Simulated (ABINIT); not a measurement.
TiO2 (C2/c), treated twice.

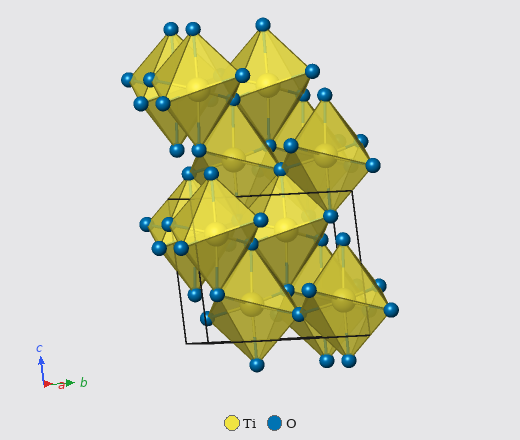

The structure (titanium yellow, oxygen blue). 1×1×2 conventional cells are drawn. Some periodic images of atoms are drawn too.

```
Ti O
1.0
     2.70603   -2.70665    0.00000
     2.70603    2.70666    0.00000
    -2.63353    0.00000    4.79664
Ti O
2 4
Direct
  0.13411 0.86589 0.25000
  0.86589 0.13411 0.75000
  0.33122 0.08876 0.66715
  0.66878 0.91124 0.33285
  0.91124 0.66878 0.83285
  0.08876 0.33122 0.16715
```

The cell and positions are those that the Materials Project relaxed with its own functionals (PBE, PBE+U or r2SCAN), kept fixed. This is not the form that TiO2 usually takes at ambient conditions.

The first (ABINIT, G0W0 on LDA, norm-conserving files, 4×4×2 mesh, 68 bands, screening to 68.6 eV, Godby-Needs plasmon pole) moved the gap on the mesh from 2.00 eV to 3.74 eV.

**Question.** What gap does the second give (ABINIT, G0W0 on LDA, norm-conserving files, 4×4×2 mesh, 190 bands, screening to 164.9 eV, Godby-Needs plasmon pole)?

3.58 eV, that is −0.15 eV from the first. More bands and a higher cutoff deepen the correlation part, unequally for the two edges.

The 4×4×2 mesh is coarse for this cell, which bears on the long-range parts of exchange and screening.

Wall times in the study that this comes from, which may hold more runs than are used here (ABINIT, LDA, TiO2, 6 atoms, cutoff 38 Ha), all on 4 MPI ranks of Arm Neoverse V2, shared host:

| run | k-mesh | bands | screening cutoff | frequencies | wall time |
| --- | --- | --- | --- | --- | --- |
| SCF | 6×6×4 | – | – | – | 2.1 min |
| states at fixed density | 4×4×2 | 419 | – | – | 9.5 min |
| screening | 4×4×2 | 68 | 2.5 Ha | plasmon pole | 34 s |
| G0W0 self-energy | 4×4×2 | 68 | 2.5 Ha | plasmon pole | 8.9 s |
| screening | 4×4×2 | 190 | 6.1 Ha | plasmon pole | 4 min |
| G0W0 self-energy | 4×4×2 | 190 | 6.1 Ha | plasmon pole | 87 s |

Each time is that of one step. Some steps read the files of earlier runs, which need not all be listed here.

[Paths, hosts, dates, memory and timing lines, banners, echoed tables and standing remarks are left out of the program output.]

[Logs are printed without paths, hosts, clocks, repeated set-up lines and the standing remarks that a program may print on its own settings, such as how far it seeks lower states.]

[Runs of the session that timed out or met a known fault of the program may be left out.]

[Hosts, paths, dates, database ids (printed as entryN), source tags and the programs' standing remarks are cut or masked in the printed files.]

[G0W0 gaps are taken among the corrected bands and points alone; a level outside them can change the order at an edge.]

[Where the unnamed code stands beside ABINIT at settings called matched, ABINIT's density can come from a denser mesh and the files from another edition; pairs whose starting gaps differed by over 0.03 eV were left out, so agreement reads better than it is.]
